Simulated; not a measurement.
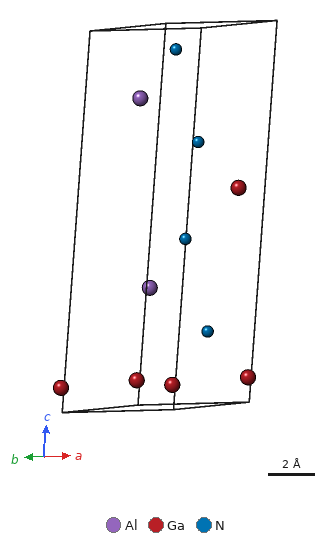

*The structure (ball-and-stick view of the cell of the calculation, seen at an oblique angle). An atom can appear more than once, as a periodic image.*

**Single-point calculation of AlGaN2**

System: AlGaN2 (8 atoms in the cell).
Method: DFT, LDA, plane waves, PAW, no spin polarisation.

The structure derives from a Materials Project entry. Some settings of this run were made unusual or wrong on purpose.

**Log**
```
Engine: dft, x86_64-unknown-linux-gnu
Pseudopotentials: kind: paw
Pseudopotential: Al, paw, valence charge 3, recommended cutoff 420 eV (normal), Al.paw
Pseudopotential: Ga, paw, valence charge 13, recommended cutoff 420 eV (normal), Ga.paw
Pseudopotential: N, paw, valence charge 5, recommended cutoff 420 eV (normal), N.paw
Functional definition: SPW92
  exchange = slater_x
  correlation = pw_c
Crystal: 8 atoms, lattice volume = 589.017 Å³
Basis set: ecut = 420 eV, 11463 PW (Γ)
Bands: 34, of which v1, the nominal top of the filled ones, is band 26 counted from 1 (25 counted from 0)
Symmetry: 1 space group operations
Space group: P1 (ITA 1), of the structure as read, at distance tolerance 8.4e-5 Å
k-points: 74 of 147 (time reversal used)
Non-local potential: Al, projectors of the file, l = 0: 2, l = 1: 2, l = 2: 1
Non-local potential: Ga, projectors of the file, l = 0: 2, l = 1: 2, l = 2: 3, l = 3: 1
Non-local potential: N, projectors of the file, l = 0: 2, l = 1: 2, l = 2: 1
PAW form: soft (Blöchl's): semilocal exchange-correlation on the pseudo side does not see the compensation charge
PAW frozen core: Al, regenerated for the run's functional, and the local potential with it (the file was generated under x = pbe(κ = 0.804, μ = 0.2195149727645171), c = pbe(β = 0.06672455060314922))
PAW frozen core: Ga, regenerated for the run's functional, and the local potential with it (the file was generated under x = pbe(κ = 0.804, μ = 0.2195149727645171), c = pbe(β = 0.06672455060314922))
PAW frozen core: N, regenerated for the run's functional, and the local potential with it (the file was generated under x = pbe(κ = 0.804, μ = 0.2195149727645171), c = pbe(β = 0.06672455060314922))
PAW one-centre angular grid: Al, 110 points (default); XC on 64 Gauss nodes
PAW one-centre angular grid: Ga, 590 points (default); XC on 64 Gauss nodes
PAW one-centre angular grid: N, 110 points (default); XC on 64 Gauss nodes
Initial density: superposition of atomic densities (neutral atoms: chi_scale 0, normalization atom), corrected by the library's trained network
Initial wavefunctions: pseudopotential atomic-orbital guess
Functional: x = slater, c = lda
SCF iter   1: F=—  HF=-9899.096754 eV  |F-HF|=—  |Δ(HF+E_count)|=         —  Δρ=2.34e-2  dr2=1.13e1  ethr=1.77e-3  ⟨swp⟩=5.0  Hψ=9483  notcnv=0
preconditioner: auto → LDOS  [metal: Δε(μ)=0.001 eV  Ē_g=4.870 eV  σ=0.050 eV  W_gap=0.01  n_scr=62 (ndim 8)  ℏωp=8.7 eV  f_vac=0.389  D(μ)=29.93/eV (n_scr^D=274)  β→1.0]
SCF iter   2: F=—  HF=-9899.327743 eV  |F-HF|=—  |Δ(HF+E_count)|=   2.31e-1  Δρ=3.90e-2  dr2=1.51e1  ethr=1.77e-3  ⟨swp⟩=2.0  Hψ=4869  notcnv=0  defer=18
SCF iter   3: F=—  HF=-9899.114662 eV  |F-HF|=—  |Δ(HF+E_count)|=   2.13e-1  Δρ=2.37e-2  dr2=5.79e0  ethr=1.77e-3  ⟨swp⟩=1.0  Hψ=2498  notcnv=0  defer=18
SCF iter   4: F=—  HF=-9899.039847 eV  |F-HF|=—  |Δ(HF+E_count)|=   7.48e-2  Δρ=1.36e-2  dr2=2.07e0  ethr=1.77e-3  ⟨swp⟩=1.0  Hψ=2499  notcnv=0  defer=18
SCF iter   5: F=—  HF=-9899.016517 eV  |F-HF|=—  |Δ(HF+E_count)|=   2.33e-2  Δρ=3.68e-3  dr2=1.46e-1  ethr=1.77e-3  ⟨swp⟩=1.0  Hψ=2650  notcnv=0  defer=18
SCF iter   6: F=—  HF=-9899.015422 eV  |F-HF|=—  |Δ(HF+E_count)|=   1.10e-3  Δρ=2.82e-3  dr2=7.77e-2  ethr=2.81e-4  ⟨swp⟩=1.0  Hψ=2498  notcnv=0  defer=18
SCF iter   7: F=—  HF=-9899.014211 eV  |F-HF|=—  |Δ(HF+E_count)|=   1.21e-3  Δρ=1.55e-3  dr2=2.79e-2  ethr=1.49e-4  ⟨swp⟩=1.0  Hψ=2594  notcnv=0  defer=18
SCF iter   8: F=—  HF=-9899.012836 eV  |F-HF|=—  |Δ(HF+E_count)|=   1.37e-3  Δρ=1.12e-3  dr2=9.91e-3  ethr=5.36e-5  ⟨swp⟩=1.0  Hψ=2587  notcnv=0  defer=15
SCF iter   9: F=—  HF=-9899.012744 eV  |F-HF|=—  |Δ(HF+E_count)|=   9.15e-5  Δρ=5.05e-4  dr2=3.10e-3  ethr=1.91e-5  ⟨swp⟩=1.0  Hψ=2777  notcnv=0  defer=13
SCF iter  10: F=—  HF=-9899.012767 eV  |F-HF|=—  |Δ(HF+E_count)|=   2.27e-5  Δρ=2.54e-4  dr2=6.51e-4  ethr=5.97e-6  ⟨swp⟩=1.0  Hψ=2500  notcnv=0  defer=13
SCF iter  11: F=—  HF=-9899.013019 eV  |F-HF|=—  |Δ(HF+E_count)|=   2.52e-4  Δρ=3.85e-4  dr2=1.30e-3  ethr=1.25e-6  ⟨swp⟩=1.0  Hψ=2500  notcnv=0  defer=13
SCF iter  12: F=—  HF=-9899.013005 eV  |F-HF|=—  |Δ(HF+E_count)|=   1.40e-5  Δρ=8.53e-5  dr2=7.82e-5  ethr=1.25e-6  ⟨swp⟩=1.0  Hψ=2500  notcnv=0  defer=13
SCF iter  13: F=—  HF=-9899.012961 eV  |F-HF|=—  |Δ(HF+E_count)|=   4.48e-5  Δρ=7.26e-5  dr2=5.03e-5  ethr=1.50e-7  ⟨swp⟩=1.0  Hψ=2500  notcnv=0  defer=13
SCF iter  14: F=—  HF=-9899.012960 eV  |F-HF|=—  |Δ(HF+E_count)|=   3.81e-7  Δρ=3.56e-5  dr2=1.14e-5  ethr=9.68e-8  ⟨swp⟩=1.0  Hψ=2500  notcnv=0  defer=13
SCF iter  15: F=—  HF=-9899.012962 eV  |F-HF|=—  |Δ(HF+E_count)|=   1.38e-6  Δρ=1.87e-5  dr2=4.29e-6  ethr=2.19e-8  ⟨swp⟩=1.0  Hψ=2500  notcnv=0  defer=13
SCF iter  16: F=—  HF=-9899.012963 eV  |F-HF|=—  |Δ(HF+E_count)|=   1.01e-6  Δρ=2.02e-5  dr2=1.02e-6  ethr=8.24e-9  ⟨swp⟩=1.0  Hψ=2500  notcnv=0  defer=13
SCF iter  17: F=—  HF=-9899.012963 eV  |F-HF|=—  |Δ(HF+E_count)|=   9.03e-8  Δρ=5.32e-6  dr2=3.26e-7  ethr=1.97e-9  ⟨swp⟩=1.0  Hψ=2500  notcnv=0  defer=13
SCF iter  18: F=-9899.012963 eV  HF=-9899.012963 eV  |F-HF|=1.62e-8  |Δ(HF+E_count)|=   1.19e-8  Δρ=2.47e-6  dr2=4.58e-8  ethr=1.92e-10  ⟨swp⟩=4.5  Hψ=7899  notcnv=0
SCF 1 converged in 18 iterations: F = -9899.012963 eV  dr2 = 4.58e-8
  greatest PAW one-centre occupation: 0.996 electrons in one spin orbital (limit 2), on the Ga atom at site 2 (counted from 0), in its partial waves of l = 2
```

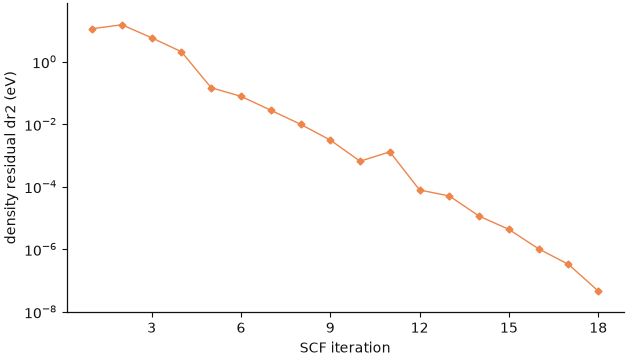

*Convergence of the self-consistent field: density residual dr2 against the SCF iteration.*

The residual comes down, with one marked jump up, by a factor of about 2, at step 11.

```
SCF converged after 18 iterations
Free energy (F): -9899.012963 eV
Harris-Foulkes:  -9899.012963 eV  (|F-HF|=1.62e-8)
Internal energy: -9898.961371 eV  (E = F + TS)
E sigma→0 (E₀):  -9898.987167 eV
Entropy (-TS):   -0.051592 eV (-6.449 meV/atom)
Fermi energy:    -2.810490 eV
--- Per-component energies (eV) ---
  E_band       = -579.548940
  E_kinetic    = 712.498791
  E_local      = -7523.757195  (includes V_loc(G=0)·N_el)
  E_nonlocal   = 1061.947703
  E_hartree    = 3237.841001
  E_xc         = -412.255964
  E_vxc        = -423.837033  (∫ρ·V_xc dr)
  E_paw        = -5161.142568  (= ΣΔE_a)
  E_vpaw       = -882.078371  (= ΣTr[D̂ρ^β])
  E_aug_tail   = 0.000070  (compensation charges beyond the density's cutoff)
  E_ewald      = -1817.981779
  E_core_change = 3.888569  (= ΣΔE_core)
  E_smearing   = -0.051592  (= −TS)
  E_closure    = -0.000000  (closes the sum)
  Σ components = -9899.012963   (vs F -9899.012963, Δ=0.00e0)
--- Forces (eV/Å), atoms counted from 1 ---
  atom   1  Al     0.00911107    -0.04303484    -0.05107593
  atom   2  Al    -0.00463377    -0.01422160    -0.00315319
  atom   3  Ga    -0.00014478    -0.00378949     0.00188422
  atom   4  Ga    -0.60870688    -0.64662219    -0.38078595
  atom   5  N      0.58226592     0.71522370     0.24672068
  atom   6  N      0.00240281    -0.00214792    -0.12977300
  atom   7  N      0.01504448     0.01275626     0.12907083
  atom   8  N      0.00466714    -0.01818522     0.18713583
  max |Σ_I F_I| component: 2.35e-5 eV/Å
--- Stress (GPa, compression-positive) ---
       -3.090662      -0.245429      -0.386147
       -0.245429      -3.802983      -0.428108
       -0.386147      -0.428108      -3.597021
  P = ⅓ Tr σ = -3.4969 GPa (-34.969 kbar)
--- Band table (eV; the first three rows and the last of 74) ---
  k-point 0: bands = ["-18.4780", "-18.4772", "-18.4726", "-18.4726", "-18.4723", "-18.2890", "-18.2873", "-18.2338", "-18.2111", "-18.1982", "-13.7367", "-13.7201", "-13.6887", "-13.6796", "-7.7268", "-7.5920", "-6.1099", "-6.0894", "-3.1078", "-3.0118", "-2.9896", "-2.9598", "-2.9102", "-2.8685", "-2.8358", "-2.7949", "-2.7827", "-2.7630", "-2.6846", "-2.6396", "-1.1754", "-0.8658", "-0.7251", "-0.5100"]
  k-point 1: bands = ["-18.4780", "-18.4772", "-18.4726", "-18.4726", "-18.4723", "-18.2890", "-18.2873", "-18.2338", "-18.2111", "-18.1982", "-13.7366", "-13.7201", "-13.6887", "-13.6796", "-7.7268", "-7.5920", "-6.1099", "-6.0894", "-3.1088", "-3.0011", "-2.9934", "-2.9625", "-2.9246", "-2.8486", "-2.8379", "-2.8056", "-2.7880", "-2.7509", "-2.6865", "-2.6404", "-1.1517", "-0.9674", "-0.6092", "-0.5045"]
  k-point 2: bands = ["-18.4780", "-18.4771", "-18.4726", "-18.4726", "-18.4723", "-18.2890", "-18.2873", "-18.2338", "-18.2111", "-18.1982", "-13.7356", "-13.7196", "-13.6879", "-13.6792", "-7.7255", "-7.5925", "-6.1109", "-6.0911", "-3.1348", "-3.0364", "-2.9819", "-2.9542", "-2.9315", "-2.8795", "-2.8375", "-2.8039", "-2.7850", "-2.7643", "-2.6871", "-2.6187", "-1.0931", "-0.8500", "-0.7006", "-0.5306"]
  k-point 73: bands = ["-18.4781", "-18.4770", "-18.4727", "-18.4726", "-18.4723", "-18.2889", "-18.2873", "-18.2337", "-18.2111", "-18.1982", "-13.7332", "-13.7166", "-13.6840", "-13.6771", "-7.7193", "-7.5654", "-6.1197", "-6.0999", "-3.1492", "-3.0774", "-3.0226", "-2.9861", "-2.9589", "-2.9389", "-2.8915", "-2.8665", "-2.7922", "-2.7286", "-2.6788", "-2.6229", "-1.0172", "-0.8809", "-0.8523", "-0.7016"]
```

The run was set up as follows.

**The input**
```yaml
crystal:
  lattice:
    - [-5.93539734, 0.0, 0.0]
    - [0.0, -5.93539734, 0.0]
    - [-1.48384933, 1.48384933, 16.71968403]
  atoms:
    - { symbol: Al, position: [0.2961375, 0.7038625, 0.81545] }
    - { symbol: Al, position: [0.4211375, 0.5788625, 0.31545] }
    - { symbol: Ga, position: [-0.1413625, 0.1413625, 0.56545] }
    - { symbol: Ga, position: [-0.0163625, 0.0163625, 0.06545] }
    - { symbol: "N", position: [0.2663543988, 0.2336456012, 0.934582405] }
    - { symbol: "N", position: [0.3913543988, 0.1086456012, 0.434582405] }
    - { symbol: "N", position: [-0.1740793988, 0.6740793988, 0.696317595] }
    - { symbol: "N", position: [-0.0490793987, 0.5490793988, 0.196317595] }
basis:
  ecutwfc: 420
kpoints:
  mp_grid: { grid: [7, 7, 3] }
hamiltonian:
  xc: lda
scf:
  occupations: { method: gaussian, width: 0.05 }
  max_iter: 75
output:
  forces: true
  eigenvalues: true
  stress: true
```

Run as:
```bash
dft run input.yaml --threads 2 --pin off --max-ram 5120MiB --backend cpu --events-out ev --progress --plain --runs-dir out
```

**Outcome**

```csv
quantity,value
outcome,converged
space group (tolerance 0.01 Å),P1 (1)
electrons treated,52
free energy,−9899.0130 eV
Fermi energy,−2.810 eV
gap on the k-point mesh,none (metallic)
pressure,−3.50 GPa
largest force (length of the vector),0.966 eV/Å
hardware,"2 threads of Intel Xeon (Granite Rapids), 192 GiB of memory available, shared host"
wall time,44 s (CPU time 86 s)
peak memory,1.4 GiB
```

**What went wrong**

This input holds a deliberate fault: a lattice typed in bohr (`crystal.lattice`). Numbers in bohr are read as ångström, so the cell is 1.89 times too large and the atoms hardly bond. The run converged all the same; its numbers are those of the faulty input and shouldn't be used.
